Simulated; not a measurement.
Run report: ScGaS, single-point calculation

System: ScGaS (3 atoms in the cell).
Method: DFT, PBE, plane waves, PAW, no spin polarisation.

The structure was made by a generator, so it may or may not be a known phase.

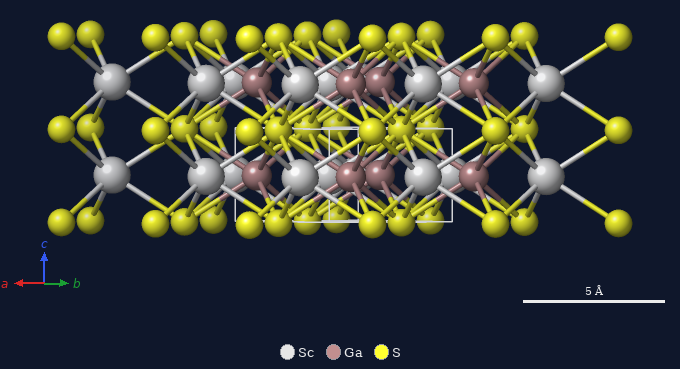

The structure as given in the input (ball-and-stick view of the cell of the calculation, repeated 2 × 2 × 2, seen at an oblique angle; bonded neighbours outside the cell are drawn too). An atom can appear more than once, as a periodic image.

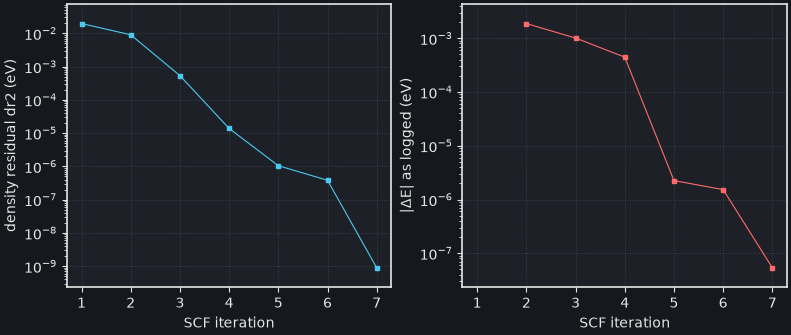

Convergence of the self-consistent field: density residual dr2 and size of the energy change against the SCF iteration. The residual falls at every step.

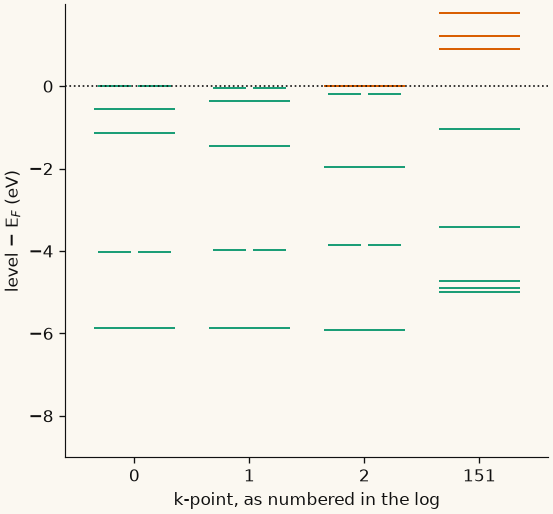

Kohn–Sham levels near the Fermi level (dotted) at the few k-points that the log prints; levels within 0.02 eV of each other stand side by side. The system is metallic on the full mesh.

The input and output of the run follow.

Input:
```yaml
crystal:
  lattice:
    - [4.5695686498, 0.0, 0.0]
    - [-2.2847843249, 3.9573625351, 0.0]
    - [0.0, 0.0, 3.3075121407]
  atoms:
    - { symbol: Sc, position: [0.0, 0.0, 0.5] }
    - { symbol: Ga, position: [0.3333333333, 0.6666666667, 0.5] }
    - { symbol: S, position: [0.6666666667, 0.3333333333, 0.0] }
basis:
  ecutwfc: 420
  xc_grid: 4
kpoints:
  mp_grid: { grid: [12, 12, 14] }
hamiltonian:
  xc: pbe
scf:
  occupations: { method: gaussian, width: 0.1 }
output:
  forces: true
  eigenvalues: true
  stress: true
```

Command:
```bash
dft run input.yaml --threads 1 --pin off --max-ram 2560MiB --backend cpu --events-out ev --progress --plain --runs-dir out
```

Output:
```
Engine: dft, x86_64-unknown-linux-gnu
Pseudopotentials: kind: paw
Pseudopotential: Sc, paw, valence charge 11, recommended cutoff 420 eV (normal), Sc.paw
Pseudopotential: Ga, paw, valence charge 13, recommended cutoff 420 eV (normal), Ga.paw
Pseudopotential: S, paw, valence charge 6, recommended cutoff 420 eV (normal), S.paw
Functional definition: PBE
  parameter kappa = 0.804
  parameter beta = 0.06672455060314922
  exchange = pbe_x(kappa = kappa, mu = beta*pi^2/3)
  correlation = pbe_c(beta = beta)
Crystal: 3 atoms, lattice volume = 59.811 Å³
Basis set: ecut = 420 eV, 1169 PW (Γ), exchange–correlation on 128×128×96 points (64 copies of the dense FFT grid, shifted against one another)
Bands: 19, of which v1, the nominal top of the filled ones, is band 15 counted from 1 (14 counted from 0)
Symmetry: 12 space group operations
Space group: P-6m2 (ITA 187), of the structure as read, at distance tolerance 3.9e-5 Å
k-points: 152 of 2016 (time reversal used)
Non-local potential: Sc, projectors of the file, l = 0: 3, l = 1: 2, l = 2: 3, l = 3: 1
Non-local potential: Ga, projectors of the file, l = 0: 2, l = 1: 2, l = 2: 3, l = 3: 1
Non-local potential: S, projectors of the file, l = 0: 2, l = 1: 2, l = 2: 2
PAW form: soft (Blöchl's): semilocal exchange-correlation on the pseudo side does not see the compensation charge
PAW one-centre angular grid: Sc, 590 points (default); XC on 64 Gauss nodes
PAW one-centre angular grid: Ga, 590 points (default); XC on 64 Gauss nodes
PAW one-centre angular grid: S, 110 points (default); XC on 64 Gauss nodes
Initial density: superposition of atomic densities (neutral atoms: chi_scale 0, normalization atom), corrected by the library's trained network
Initial wavefunctions: pseudopotential atomic-orbital guess
Functional: x = pbe(κ = 0.804, μ = 0.2195149727645171), c = pbe(β = 0.06672455060314922)
SCF iter   1: F=—  HF=-6821.196695 eV  |F-HF|=—  |Δ(HF+E_count)|=         —  Δρ=4.72e-3  dr2=1.97e-2  ethr=1.77e-3  ⟨swp⟩=5.0  Hψ=12841  notcnv=0
preconditioner: auto → none  [metal: Δε(μ)=0.014 eV  Ē_g=10.764 eV  σ=0.100 eV  W_gap=0.08  n_scr=8 (ndim 8)  ℏωp=22.5 eV  f_vac=0.000  D(μ)=4.12/eV (n_scr^D=44)  sad-step TF]
SCF iter   2: F=—  HF=-6821.194810 eV  |F-HF|=—  |Δ(HF+E_count)|=   1.88e-3  Δρ=3.13e-3  dr2=9.06e-3  ethr=6.56e-5  ⟨swp⟩=1.0  Hψ=4104  notcnv=0
SCF iter   3: F=—  HF=-6821.193796 eV  |F-HF|=—  |Δ(HF+E_count)|=   1.01e-3  Δρ=1.06e-3  dr2=5.35e-4  ethr=3.02e-5  ⟨swp⟩=2.0  Hψ=4574  notcnv=0
SCF iter   4: F=—  HF=-6821.193350 eV  |F-HF|=—  |Δ(HF+E_count)|=   4.46e-4  Δρ=2.11e-4  dr2=1.38e-5  ethr=1.78e-6  ⟨swp⟩=2.0  Hψ=4586  notcnv=0
SCF iter   5: F=—  HF=-6821.193352 eV  |F-HF|=—  |Δ(HF+E_count)|=   2.25e-6  Δρ=5.55e-5  dr2=1.05e-6  ethr=4.59e-8  ⟨swp⟩=2.0  Hψ=4581  notcnv=0
SCF iter   6: F=—  HF=-6821.193353 eV  |F-HF|=—  |Δ(HF+E_count)|=   1.53e-6  Δρ=1.95e-5  dr2=3.82e-7  ethr=3.33e-10  ⟨swp⟩=5.2  Hψ=13014  notcnv=0
SCF iter   7: F=-6821.193353 eV  HF=-6821.193353 eV  |F-HF|=7.28e-11  |Δ(HF+E_count)|=   5.37e-8  Δρ=1.45e-6  dr2=8.94e-10  ethr=3.33e-10  ⟨swp⟩=2.6  Hψ=10242  notcnv=0
SCF 1 converged in 7 iterations: F = -6821.193353 eV  dr2 = 8.94e-10
  greatest PAW one-centre occupation: 0.998 electrons in one spin orbital (limit 2), on the Sc atom at site 0 (counted from 0), in its partial waves of l = 0
SCF converged after 7 iterations
Free energy (F): -6821.193353 eV
Harris-Foulkes:  -6821.193353 eV  (|F-HF|=7.28e-11)
Internal energy: -6821.172705 eV  (E = F + TS)
E sigma→0 (E₀):  -6821.183029 eV
Entropy (-TS):   -0.020649 eV (-6.883 meV/atom)
Fermi energy:    9.500109 eV
--- Per-component energies (eV) ---
  E_band       = -196.608550
  E_kinetic    = 481.273982
  E_local      = -2901.511806  (includes V_loc(G=0)·N_el)
  E_nonlocal   = 532.764176
  E_hartree    = 1243.777006
  E_xc         = -271.193824
  E_vxc        = -275.096018  (∫ρ·V_xc dr)
  E_paw        = -3538.308454  (= ΣΔE_a)
  E_vpaw       = -521.592216  (= ΣTr[D̂ρ^β])
  E_aug_tail   = -0.000112  (compensation charges beyond the density's cutoff)
  E_ewald      = -2367.973673
  E_smearing   = -0.020649  (= −TS)
  E_closure    = -0.000000  (closes the sum)
  Σ components = -6821.193353   (vs F -6821.193353, Δ=0.00e0)
--- Forces (eV/Å), atoms counted from 1 ---
  atom   1  Sc    -0.00000000    -0.00000000     0.00000000
  atom   2  Ga     0.00000000     0.00000000     0.00000000
  atom   3  S     -0.00000000    -0.00000000     0.00000000
  max |Σ_I F_I| component: 4.81e-16 eV/Å
--- Stress (GPa, compression-positive) ---
       -0.004026      -0.000000      -0.000000
        0.000000      -0.004026      -0.000000
       -0.000000      -0.000000       0.000538
  P = ⅓ Tr σ = -0.0025 GPa (-0.025 kbar)
--- Band table (eV; the first three rows and the last of 152) ---
  k-point 0: bands = ["-40.5194", "-19.1660", "-19.1660", "-19.1019", "-5.5335", "-5.5110", "-5.5110", "-5.4516", "-5.4516", "-4.1151", "3.6315", "5.4682", "5.4682", "8.3569", "8.9423", "9.5012", "9.5012", "11.6188", "11.6188"]
  k-point 1: bands = ["-40.5186", "-19.1650", "-19.1650", "-19.1111", "-5.5292", "-5.5107", "-5.5107", "-5.4537", "-5.4537", "-4.0725", "3.6259", "5.5142", "5.5142", "8.0558", "9.1509", "9.4511", "9.4511", "11.6226", "11.6226"]
  k-point 2: bands = ["-40.5163", "-19.1623", "-19.1623", "-19.1367", "-5.5169", "-5.5097", "-5.5097", "-5.4597", "-5.4597", "-3.9489", "3.5843", "5.6488", "5.6488", "7.5439", "9.3209", "9.3209", "9.5092", "11.5912", "11.5912"]
  k-point 151: bands = ["-40.5022", "-19.2818", "-19.1544", "-19.1515", "-5.5257", "-5.5248", "-5.5162", "-5.4958", "-5.4313", "-2.8210", "4.5060", "4.5963", "4.7623", "6.0739", "8.4668", "10.3922", "10.7156", "11.2807", "11.5343"]
```

Summary:

| quantity | value |
| --- | --- |
| outcome | converged |
| space group (tolerance 0.01 Å) | P-6m2 (187) |
| electrons treated | 30 |
| free energy | −6821.1934 eV |
| Fermi energy | 9.500 eV |
| gap on the k-point mesh | none (metallic) |
| pressure | 0.00 GPa |
| largest force (length of the vector) | under 0.001 eV/Å |
| hardware | 1 thread of Intel Xeon @ 2.50GHz (Skylake/Cascade Lake), 189 GiB of memory available, shared host |
| wall time | 38 s |
| peak memory | 0.57 GiB |

Settings chosen away from the usual ones: basis.xc_grid set to 4.
